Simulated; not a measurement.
# Structure of Li₅OsO₆

Li₅OsO₆ in the monoclinic space group C2/m; a = 5.001 Å, b = 8.660 Å, c = 4.963 Å and β = 109.9°. Cell and atoms were relaxed with PBE with D3(BJ) dispersion.

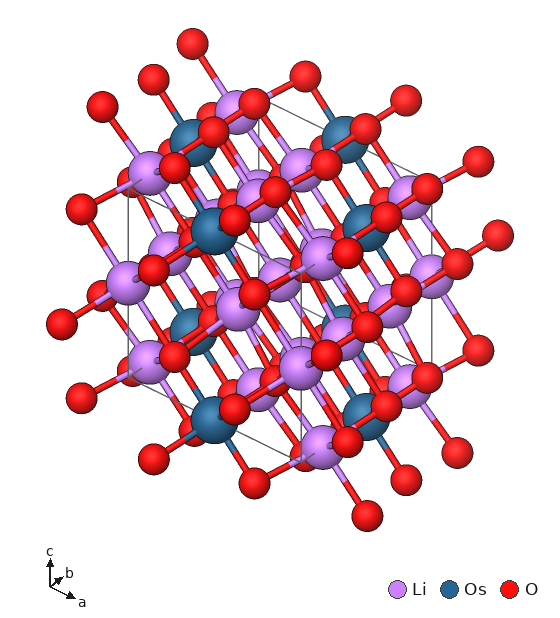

Thin lines mark the conventional cell. Atoms beyond the cell are drawn where they complete the neighbours of those inside.

## Questions

1. How many O atoms surround each Li, and how are they arranged?
2. How many O atoms surround each Os, and how are they arranged?
3. And seen from O: to which atoms is it bound?

## Answers

1. Six O, at the corners of a distorted octahedron, 2.02–2.20 Å away.
2. Six O, at the corners of an octahedron, 1.88–1.91 Å away.
3. To five Li and one Os.

Measured cost: 83 s on 8 threads of Arm Neoverse V2, shared host (cell relaxation, PBE+D3(BJ), spin-polarised, Li5OsO6, 12 atoms, k-mesh 8×8×6, cutoff 420 eV).
